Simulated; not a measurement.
## V_C in MgB2C2 (Pnnm), charge +2

One charge state (+2) of a vacancy in MgB2C2 (Pnnm), run in a cell of 80 host atoms with 1 C taken out.

Program: an electronic-structure code. Level of theory: plane-wave PAW DFT, PBEsol; relaxation and single points of a defect supercell at fixed charge in a uniform background. Results are calculated unless marked as measured.

## 1. Starting point

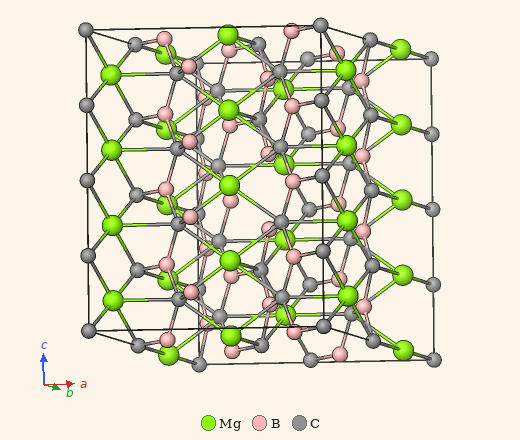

The starting structure, seen slightly off an axis (magnesium green, boron pink, carbon grey). Some periodic images of atoms are drawn too.

The cell holds 79 atoms: 16 Mg, 32 B and 31 C. Its edges and angles: a = 8.529 Å, b = 8.529 Å, c = 11.064 Å, α = 90.0°, β = 90.0°, γ = 65.6°. It derives from MgB2C2 (space group Pnnm). Nearest the centre at fractional (0.497, 0.282, 0.625): B45 at 1.57 Å, B71 at 1.59 Å, B52 at 1.59 Å, Mg44 at 2.33 Å, Mg63 at 2.33 Å, Mg42 at 2.39 Å, C77 at 2.72 Å, C57 at 2.72 Å. The cell carries charge +2.

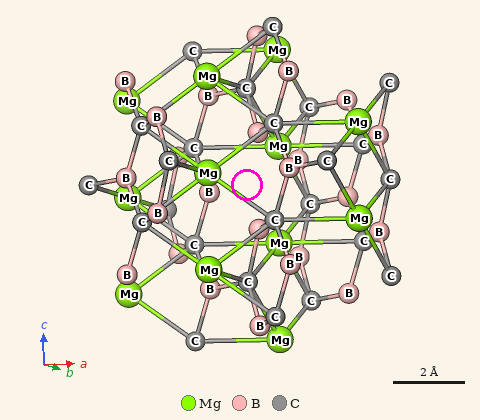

The atoms within 5 Å of the centre. A ring marks the centre wherever it is empty.

As a file:

```xyz
79
Lattice="4.6170 7.1710 0.0000 -4.6170 7.1710 0.0000 0.0000 0.0000 11.0636" Properties=species:S:1:pos:R:3 pbc="T T T"
Mg   -2.3085    3.5855    1.3829
Mg    2.3085    3.5855    1.3829
Mg    0.0000    0.0000    0.0000
Mg    0.0000    7.1710    0.0000
B    -0.5350    5.2320    1.3829
B    -0.5350   12.4030    1.3829
B     0.5350    1.9390    1.3829
B     0.5350    9.1100    1.3829
B    -1.7735    8.8175    0.0000
B     2.8435    8.8175    0.0000
B    -2.8435    5.5245    0.0000
B     1.7735    5.5245    0.0000
C    -0.9958    1.5835    1.3829
C    -0.9958    8.7545    1.3829
C     0.9958    5.5875    1.3829
C     0.9958   12.7585    1.3829
C    -1.3128    5.1690    0.0000
C     3.3043    5.1690    0.0000
C    -3.3043    9.1730    0.0000
C     1.3128    9.1730    0.0000
Mg   -2.3085    3.5855    4.1488
Mg    2.3085    3.5855    4.1488
Mg    0.0000    0.0000    2.7659
Mg    0.0000    7.1710    2.7659
B    -0.5350    5.2320    4.1488
B    -0.5350   12.4030    4.1488
B     0.5350    1.9390    4.1488
B     0.5350    9.1100    4.1488
B    -1.7735    8.8175    2.7659
B     2.8435    8.8175    2.7659
B    -2.8435    5.5245    2.7659
B     1.7735    5.5245    2.7659
C    -0.9958    1.5835    4.1488
C    -0.9958    8.7545    4.1488
C     0.9958    5.5875    4.1488
C     0.9958   12.7585    4.1488
C    -1.3128    5.1690    2.7659
C     3.3043    5.1690    2.7659
C    -3.3043    9.1730    2.7659
C     1.3128    9.1730    2.7659
Mg   -2.3085    3.5855    6.9147
Mg    2.3085    3.5855    6.9147
Mg    0.0000    0.0000    5.5318
Mg    0.0000    7.1710    5.5318
B    -0.5350    5.2320    6.9147
B    -0.5350   12.4030    6.9147
B     0.5350    1.9390    6.9147
B     0.5350    9.1100    6.9147
B    -1.7735    8.8175    5.5318
B     2.8435    8.8175    5.5318
B    -2.8435    5.5245    5.5318
B     1.7735    5.5245    5.5318
C    -0.9958    1.5835    6.9147
C    -0.9958    8.7545    6.9147
C     0.9958   12.7585    6.9147
C    -1.3128    5.1690    5.5318
C     3.3043    5.1690    5.5318
C    -3.3043    9.1730    5.5318
C     1.3128    9.1730    5.5318
Mg   -2.3085    3.5855    9.6806
Mg    2.3085    3.5855    9.6806
Mg    0.0000    0.0000    8.2977
Mg    0.0000    7.1710    8.2977
B    -0.5350    5.2320    9.6806
B    -0.5350   12.4030    9.6806
B     0.5350    1.9390    9.6806
B     0.5350    9.1100    9.6806
B    -1.7735    8.8175    8.2977
B     2.8435    8.8175    8.2977
B    -2.8435    5.5245    8.2977
B     1.7735    5.5245    8.2977
C    -0.9958    1.5835    9.6806
C    -0.9958    8.7545    9.6806
C     0.9958    5.5875    9.6806
C     0.9958   12.7585    9.6806
C    -1.3128    5.1690    8.2977
C     3.3043    5.1690    8.2977
C    -3.3043    9.1730    8.2977
C     1.3128    9.1730    8.2977
```

Screening for the image-charge correction: ε∞ = (10.49, 6.47, 9.37), ε0 = (15.98, 10.31, 13.23), computed on the host (DFPT, PBEsol).

The cell's shortest repeat is 8.5 Å.

## 2. Relaxing the atoms, PBEsol

Random displacements of about 0.05 Å break the site symmetry at the start, so that the relaxation can reach a distorted minimum if there is one. Forces are taken at the zone centre alone. The cell holds 2 electrons fewer than the neutral one, with a uniform background that keeps it neutral on the whole.

qp2.relax/input.yaml reads:

```yaml
crystal:
  lattice:
    - [4.61704896, 7.1710112, 0.0]
    - [-4.61704896, 7.1710112, 0.0]
    - [0.0, 0.0, 2.76589616]
  atoms:
    - { symbol: Mg, position: [0.0, 0.5, 0.5] }
    - { symbol: Mg, position: [0.5, 0.0, 0.5] }
    - { symbol: Mg, position: [0.0, 0.0, 0.0] }
    - { symbol: Mg, position: [0.5, 0.5, 0.0] }
    - { symbol: B, position: [0.30686491, 0.42274145, 0.5] }
    - { symbol: B, position: [0.80686491, 0.92274145, 0.5] }
    - { symbol: B, position: [0.19313509, 0.07725855, 0.5] }
    - { symbol: B, position: [0.69313509, 0.57725855, 0.5] }
    - { symbol: B, position: [0.42274145, 0.80686491, 0.0] }
    - { symbol: B, position: [0.92274145, 0.30686491, 0.0] }
    - { symbol: B, position: [0.07725855, 0.69313509, 0.0] }
    - { symbol: B, position: [0.57725855, 0.19313509, 0.0] }
    - { symbol: C, position: [0.00257364, 0.21824658, 0.5] }
    - { symbol: C, position: [0.50257364, 0.71824658, 0.5] }
    - { symbol: C, position: [0.49742636, 0.28175342, 0.5] }
    - { symbol: C, position: [0.99742636, 0.78175342, 0.5] }
    - { symbol: C, position: [0.21824658, 0.50257364, 0.0] }
    - { symbol: C, position: [0.71824658, 0.00257364, 0.0] }
    - { symbol: C, position: [0.28175342, 0.99742636, 0.0] }
    - { symbol: C, position: [0.78175342, 0.49742636, 0.0] }
  supercell: [1, 1, 4]
  defects: [{ vacancy: 54 }]
total_charge: 2
basis:
  ecutwfc: 420
  xc_grid: 2
hamiltonian:
  xc: pbesol
kpoints:
  mp_grid: { grid: [1, 1, 1] }
scf:
  occupations: { method: fixed }
  max_iter: 60
output:
  forces: true
  charged_corrections:
    epsilon: [10.49, 6.47, 9.37]
    static_epsilon: [15.98, 10.31, 13.23]
relax:
  f_tol: 0.02
  max_steps: 80
  random_displacement: { amplitude: 0.05, seed: 6868 }
checkpoint:
  write: "../qp2.relax.run"
  compress: false
  write_wavefunctions: true
  write_every: 100000
```

Run with:

```sh
$ dft run input.yaml --threads 4 --pin off --max-ram 6594MiB --backend cpu --events-out ev --progress --plain --runs-dir out
```

Numbers of over 12 decimals in the logs are rounded to 6 here.

Output:

```text
[... repeated set-up lines and file paths are left out, and long positions are rounded to six places ...]
Engine: dft, aarch64-unknown-linux-gnu
Pseudopotentials: kind: paw
Pseudopotential: Mg, paw, valence charge 10, recommended cutoff 420 eV (normal), Mg.paw
Pseudopotential: B, paw, valence charge 3, recommended cutoff 420 eV (normal), B.paw
Pseudopotential: C, paw, valence charge 4, recommended cutoff 420 eV (normal), C.paw
Functional definition: PBEsol
  exchange = pbesol_x
  correlation = pbesol_c
Crystal: 79 atoms, lattice volume = 732.606 Å³
Basis set: ecut = 420 eV, 14317 PW (Γ), exchange–correlation on 120×120×150 points (8 copies of the dense FFT grid, shifted against one another)
Bands: 268, of which v1, the nominal top of the filled ones, is band 189 counted from 1 (188 counted from 0)
Symmetry: 1 space group operations
k-points: 1
Non-local potential: Mg, projectors of the file, l = 0: 3, l = 1: 2, l = 2: 1
Non-local potential: B, projectors of the file, l = 0: 2, l = 1: 2, l = 2: 1
Non-local potential: C, projectors of the file, l = 0: 2, l = 1: 2, l = 2: 1
PAW form: soft (Blöchl's): semilocal exchange-correlation on the pseudo side does not see the compensation charge
PAW frozen core: Mg, regenerated for the run's functional, and the local potential with it (the file was generated under x = pbe(κ = 0.804, μ = 0.219515), c = pbe(β = 0.066725))
PAW frozen core: B, regenerated for the run's functional, and the local potential with it (the file was generated under x = pbe(κ = 0.804, μ = 0.219515), c = pbe(β = 0.066725))
PAW frozen core: C, regenerated for the run's functional, and the local potential with it (the file was generated under x = pbe(κ = 0.804, μ = 0.219515), c = pbe(β = 0.066725))
PAW one-centre angular grid: Mg, 110 points (default); XC on 64 Gauss nodes
PAW one-centre angular grid: B, 110 points (default); XC on 64 Gauss nodes
PAW one-centre angular grid: C, 110 points (default); XC on 64 Gauss nodes
Initial density: superposition of atomic densities (neutral atoms scaled as one to the charged cell's electrons: chi_scale 0, normalization atom), corrected by the library's trained network
Initial wavefunctions: pseudopotential atomic-orbital guess
Functional: x = pbesol(κ = 0.804, μ = 0.123457), c = pbesol(β = 0.046)
SCF iter   1: F=—  HF=-43149.308883 eV  |F-HF|=—  |Δ(HF+E_count)|=         —  Δρ=1.25e-2  dr2=2.20e0  ethr=1.77e-3  ⟨swp⟩=5.0  Hψ=812  notcnv=0  defer=73
preconditioner: auto → Resta (q_TF=auto, 2.443 Å⁻¹)  ε∞=4.2  [insulator: Δε(μ)=0.941 eV  Ē_g=12.152 eV  n_scr=190 (ndim 8)  ℏωp=21.7 eV  f_vac=0.004  ε∞_Penn≈4.2]
SCF iter   2: F=—  HF=-43148.804310 eV  |F-HF|=—  |Δ(HF+E_count)|=   5.05e-1  Δρ=6.45e-3  dr2=4.04e-1  ethr=5.82e-4  ⟨swp⟩=2.0  Hψ=283  notcnv=0  defer=73
SCF iter   3: F=—  HF=-43148.668250 eV  |F-HF|=—  |Δ(HF+E_count)|=   1.36e-1  Δρ=1.96e-3  dr2=5.81e-2  ethr=1.07e-4  ⟨swp⟩=3.0  Hψ=293  notcnv=0  defer=77
SCF iter   4: F=—  HF=-43148.653501 eV  |F-HF|=—  |Δ(HF+E_count)|=   1.47e-2  Δρ=5.76e-4  dr2=3.33e-3  ethr=1.54e-5  ⟨swp⟩=3.0  Hψ=323  notcnv=0  defer=77
SCF iter   5: F=—  HF=-43148.653297 eV  |F-HF|=—  |Δ(HF+E_count)|=   2.04e-4  Δρ=1.97e-4  dr2=4.17e-4  ethr=8.81e-7  ⟨swp⟩=2.0  Hψ=350  notcnv=0  defer=77
SCF iter   6: F=—  HF=-43148.653265 eV  |F-HF|=—  |Δ(HF+E_count)|=   3.16e-5  Δρ=6.27e-5  dr2=3.81e-5  ethr=1.10e-7  ⟨swp⟩=2.0  Hψ=342  notcnv=0  defer=77
SCF iter   7: F=-43148.653269 eV  HF=-43148.653269 eV  |F-HF|=5.57e-7  |Δ(HF+E_count)|=   3.75e-6  Δρ=1.88e-5  dr2=3.34e-6  ethr=2.65e-9  ⟨swp⟩=4.0  Hψ=717  notcnv=0
SCF 1 converged in 7 iterations: F = -43148.653269 eV  dr2 = 3.34e-6
  greatest PAW one-centre occupation: 1.000 electrons in one spin orbital (limit 2), on the Mg atom at site 23 (counted from 0), in its partial waves of l = 0
relax step   1: F+E_penalty+E_count = -43148.65326939 eV  Δ(F+E_penalty+E_count) = +0.000e0 eV  max|allowed force component| = 3.066e0 eV/Å  Δτ_max = 0.0000 Å  (7 SCF iters, dr2 threshold 1.00e-5 eV, accepted)
[... the SCF cycles and remarks between the steps are left out from here to the last step ...]
relax step   2: F+E_penalty+E_count = -43150.79176810 eV  Δ(F+E_penalty+E_count) = -2.138e0 eV  max|allowed force component| = 1.570e0 eV/Å  Δτ_max = 0.0986 Å  (5 SCF iters, dr2 threshold 1.00e-4 eV, accepted)
relax step   3: F+E_penalty+E_count = -43151.32967130 eV  Δ(F+E_penalty+E_count) = -5.379e-1 eV  max|allowed force component| = 5.476e-1 eV/Å  Δτ_max = 0.1187 Å  (5 SCF iters, dr2 threshold 1.00e-4 eV, accepted)
relax step   4: F+E_penalty+E_count = -43151.34337747 eV  Δ(F+E_penalty+E_count) = -1.371e-2 eV  max|allowed force component| = 6.074e-1 eV/Å  Δτ_max = 0.1126 Å  (6 SCF iters, dr2 threshold 3.65e-5 eV, accepted)
relax step   5: F+E_penalty+E_count = -43151.28869863 eV  Δ(F+E_penalty+E_count) = +5.468e-2 eV  max|allowed force component| = 4.923e-1 eV/Å  Δτ_max = 0.1264 Å  (5 SCF iters, dr2 threshold 4.49e-5 eV, rejected (line search))
relax step   6: F+E_penalty+E_count = -43151.45881092 eV  Δ(F+E_penalty+E_count) = -1.154e-1 eV  max|allowed force component| = 1.727e-1 eV/Å  Δτ_max = 0.0632 Å  (8 SCF iters, accepted)
relax step   7: F+E_penalty+E_count = -43151.44232014 eV  Δ(F+E_penalty+E_count) = +1.649e-2 eV  max|allowed force component| = 2.191e-1 eV/Å  Δτ_max = 0.1000 Å  (6 SCF iters, dr2 threshold 2.41e-6 eV, rejected (line search))
relax step   8: F+E_penalty+E_count = -43151.46996668 eV  Δ(F+E_penalty+E_count) = -1.116e-2 eV  max|allowed force component| = 1.170e-1 eV/Å  Δτ_max = 0.0275 Å  (7 SCF iters, accepted)
relax step   9: F+E_penalty+E_count = -43151.47263425 eV  Δ(F+E_penalty+E_count) = -2.668e-3 eV  max|allowed force component| = 3.049e-2 eV/Å  Δτ_max = 0.0123 Å  (5 SCF iters, dr2 threshold 1.11e-6 eV, accepted)
SCF iter   1: F=—  HF=-43151.473084 eV  |F-HF|=—  |Δ(HF+E_count)|=         —  Δρ=3.57e-4  dr2=7.45e-4  ethr=2.93e-6  ⟨swp⟩=4.0  Hψ=461  notcnv=0  defer=77
SCF iter   2: F=—  HF=-43151.472895 eV  |F-HF|=—  |Δ(HF+E_count)|=   1.89e-4  Δρ=1.77e-4  dr2=1.57e-4  ethr=1.97e-7  ⟨swp⟩=1.0  Hψ=276  notcnv=0  defer=73
SCF iter   3: F=—  HF=-43151.472851 eV  |F-HF|=—  |Δ(HF+E_count)|=   4.37e-5  Δρ=2.29e-5  dr2=2.90e-6  ethr=4.14e-8  ⟨swp⟩=2.0  Hψ=315  notcnv=0  defer=73
SCF iter   4: F=—  HF=-43151.472982 eV  |F-HF|=—  |Δ(HF+E_count)|=   1.31e-4  Δρ=7.22e-6  dr2=3.19e-7  ethr=7.68e-10  ⟨swp⟩=2.0  Hψ=368  notcnv=0  defer=73
SCF iter   5: F=-43151.472982 eV  HF=-43151.472982 eV  |F-HF|=2.11e-8  |Δ(HF+E_count)|=   4.59e-8  Δρ=1.77e-6  dr2=4.29e-8  ethr=2.65e-11  ⟨swp⟩=4.0  Hψ=705  notcnv=0
SCF 10 converged in 5 iterations: F = -43151.472982 eV  dr2 = 4.29e-8
relax step  10: F+E_penalty+E_count = -43151.47298161 eV  Δ(F+E_penalty+E_count) = -3.474e-4 eV  max|allowed force component| = 5.555e-3 eV/Å  Δτ_max = 0.0040 Å  (5 SCF iters, accepted)
NSCF: frozen V_eff on 1 k-points
the band table was solved once a step of the walk had ended and its energy, with any forces and stress, was formed, with the checks that follow a solve (1255 applications of the Hamiltonian). They found nothing against the state; [...]
SCF converged after 5 iterations
Free energy (F): -43151.472982 eV
Harris-Foulkes:  -43151.472982 eV  (|F-HF|=2.11e-8)
Internal energy: -43151.472982 eV  (E = F + TS)
E sigma→0 (E₀):  -43151.472982 eV
Fermi energy:    7.677125 eV
--- Per-component energies (eV) ---
  E_band       = -4919.720058
  E_kinetic    = 5564.640640
  E_local      = -30359.526652  (includes V_loc(G=0)·N_el)
  E_nonlocal   = 2743.041082
  E_hartree    = 10746.069883
  E_xc         = -2964.946677
  E_vxc        = -3658.977462  (∫ρ·V_xc dr)
  E_paw        = -9857.701316  (= ΣΔE_a)
  E_vpaw       = -701.039693  (= ΣTr[D̂ρ^β])
  E_aug_tail   = 0.000120  (compensation charges beyond the density's cutoff)
  E_ewald      = -19025.116723
  E_core_change = 2.066662  (= ΣΔE_core)
  E_smearing   = -0.000000  (= −TS)
  E_closure    = 0.000000  (closes the sum)
  E_deformation_potential = 32.868854  (in the stress; not in F)
  Σ components = -43151.472982   (vs F -43151.472982, Δ=0.00e0)
--- Forces (eV/Å), atoms counted from 1 ---
  atom   1  Mg     0.00247479     0.00221957    -0.00043092
  atom   2  Mg    -0.00198618     0.00157750    -0.00046261
  [... 39 atoms left out ...]
  atom  42  Mg    -0.00163998     0.00003960     0.00145835
  [... 1 atom left out ...]
  atom  44  Mg     0.00283310    -0.00031916    -0.00203398
  atom  45  B      0.00179702    -0.00109615    -0.00002234
  [... 6 atoms left out ...]
  atom  52  B      0.00405947    -0.00197025    -0.00345996
  [... 3 atoms left out ...]
  atom  56  C     -0.00023206     0.00054821    -0.00056897
  atom  57  C      0.00030860     0.00425428     0.00257371
  [... 5 atoms left out ...]
  atom  63  Mg     0.00330327    -0.00082693     0.00284582
  [... 7 atoms left out ...]
  atom  71  B      0.00456380    -0.00333100     0.00096683
  [... 4 atoms left out ...]
  atom  76  C     -0.00066575     0.00066731    -0.00079745
  atom  77  C      0.00118108     0.00350136    -0.00061851
  [... 2 atoms left out ...]
  max |Σ_I F_I| component: 1.73e-4 eV/Å
--- Charged-cell corrections in eV (Makov–Payne, q = +2.000 e, ε = [15.980, 10.310, 13.230]) ---
  F (periodic)     = -43151.472982  (uncorrected; the corrections below are reported, never added to it)
  E_corr1          = +0.682712  (monopole, q²α_M/2ε̄L, of the cell on which ε is isotropic)
  F Makov-Payne    = -43150.790269  (F + E_corr1; no measured alignment; for a localised charge, not one spread in a band: unchecked)
  no potential alignment in this run, which stands beside a crystal: run the host's input off dft write-host-input, and read the two finished runs by dft place-levels (neither reads a slab, a wire or a sheet, whose cell leaves a vacuum)
--- Band table (eV) ---
  k-point 0: bands = ["-67.0236", "-66.8819", "-66.8476", "-66.8440", [... 260 left out ...] "17.0266", "17.0306", "17.1295", "17.2713"]
--- Relaxed structure (10 steps of the walk, 8 accepted, 0 SCFs on fresh bases) ---
  F+E_penalty+E_count = -43151.47298161 eV   max|allowed force component| = 5.555e-3 eV/Å
  atoms:
    - { symbol: Mg, position: [-0.001021, 0.498694, 0.124775] }
    - { symbol: Mg, position: [0.500442, -0.001451, 0.124774] }
    [... 39 atoms left out ...]
    - { symbol: Mg, position: [0.499534, 0.001889, 0.624760] }
    [... 1 atom left out ...]
    - { symbol: Mg, position: [0.499761, 0.501232, 0.499406] }
    - { symbol: B, position: [0.297114, 0.435475, 0.624770] }
    [... 6 atoms left out ...]
    - { symbol: B, position: [0.589920, 0.186598, 0.483084] }
    [... 3 atoms left out ...]
    - { symbol: C, position: [0.221933, 0.500691, 0.500002] }
    - { symbol: C, position: [0.719214, 0.005801, 0.500970] }
    [... 5 atoms left out ...]
    - { symbol: Mg, position: [0.499742, 0.501265, 0.750131] }
    [... 7 atoms left out ...]
    - { symbol: B, position: [0.589959, 0.186608, 0.766480] }
    [... 4 atoms left out ...]
    - { symbol: C, position: [0.221936, 0.500683, 0.749542] }
    - { symbol: C, position: [0.719224, 0.005814, 0.748567] }
    [... 2 atoms left out ...]
```

Elapsed: 32 s, on 4 threads of Arm Neoverse V2, shared host; peak memory 0.92 GiB.

Step by step:

| step | energy less that of the first step (eV) | largest force component (eV/Å) |
| --- | --- | --- |
| 1 | 0.0000 | 3.0663 |
| 2 | -2.1385 | 1.5696 |
| 3 | -2.6764 | 0.5476 |
| 4 | -2.6901 | 0.6074 |
| 5 | -2.6354 | 0.4923 |
| 6 | -2.8055 | 0.1727 |
| 7 | -2.7891 | 0.2191 |
| 8 | -2.8167 | 0.1170 |
| 9 | -2.8194 | 0.0305 |
| 10 | -2.8197 | 0.0056 |

Relaxation steps 5, 7 were tried and not accepted.

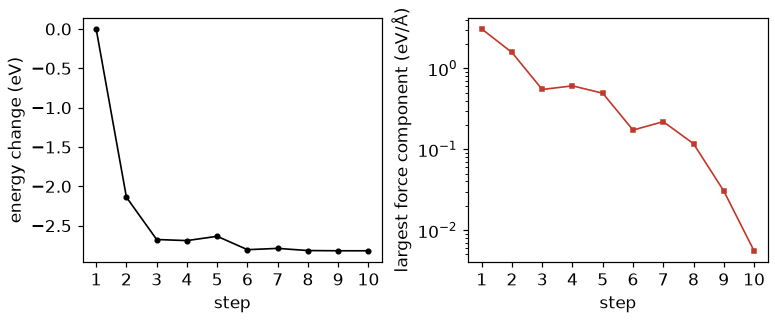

Energy and largest force along the relaxation.

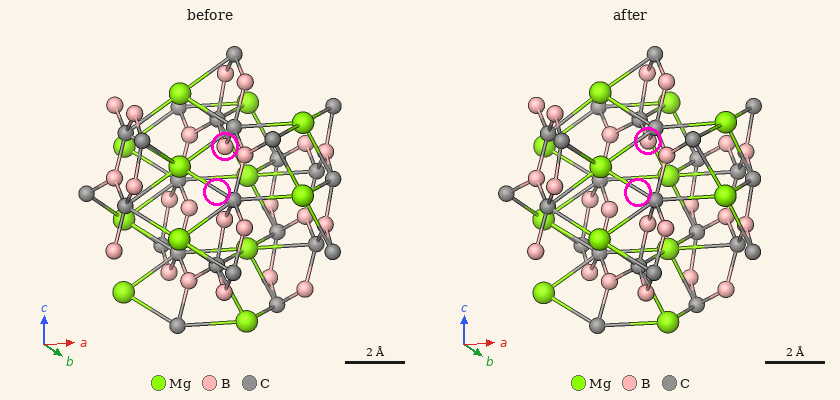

Before and after: the atoms that start within 5 Å of the centre. B71, which moves most, is ringed if it is among them. A ring with no atom in it marks the empty centre.

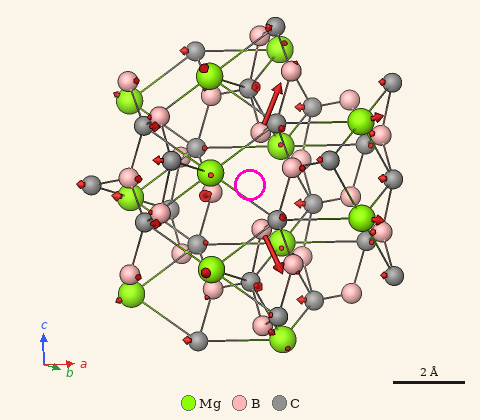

Displacements in the relaxation from the typed sites near the centre, exaggerated, the mean shift taken out; the longest in the cell stands for 0.21 Å. A ring marks the centre wherever it is empty.

The atoms that moved most (Å, from the sites as typed, ahead of the random displacement, the mean shift of all atoms taken out):

| atom | dx | dy | dz | length |
| --- | --- | --- | --- | --- |
| B71 | 0.083 | 0.043 | 0.185 | 0.207 |
| B52 | 0.083 | 0.043 | -0.185 | 0.207 |
| B45 | -0.109 | 0.021 | 0.000 | 0.111 |
| Mg43 | 0.048 | 0.040 | -0.011 | 0.064 |
| Mg62 | 0.048 | 0.040 | 0.011 | 0.064 |
| Mg22 | 0.036 | -0.044 | -0.021 | 0.061 |
| Mg61 | 0.036 | -0.044 | 0.021 | 0.061 |
| C74 | -0.023 | 0.051 | 0.015 | 0.058 |

The largest force component ends at 0.0056 eV/Å, within the tolerance of 0.02 eV/Å. The energy fell by 2.82 eV, counted from the randomly displaced start.

The atoms nearest to the centre after the run:

| atom | distance (Å) |
| --- | --- |
| B45 | 1.668 |
| B71 | 1.789 |
| B52 | 1.793 |
| Mg63 | 2.335 |
| Mg44 | 2.338 |
| Mg42 | 2.380 |
| C76 | 2.697 |
| C56 | 2.700 |
| C77 | 2.702 |
| C57 | 2.705 |

(Continued in part 2 of 2.)

[Logs are printed without paths, hosts, clocks, repeated set-up lines and the standing remarks that a program may print on its own settings, such as how far it seeks lower states.]

[Hosts, paths, dates, database ids (printed as entryN), source tags and the programs' standing remarks are cut or masked in the printed files.]

[A defect's name tells the site on which it was built; relaxed atoms can leave that site.]

[For some hosts the program warned that the k-mesh of the response run may be too coarse for force constants and the static dielectric constant; such warnings are not shown here.]
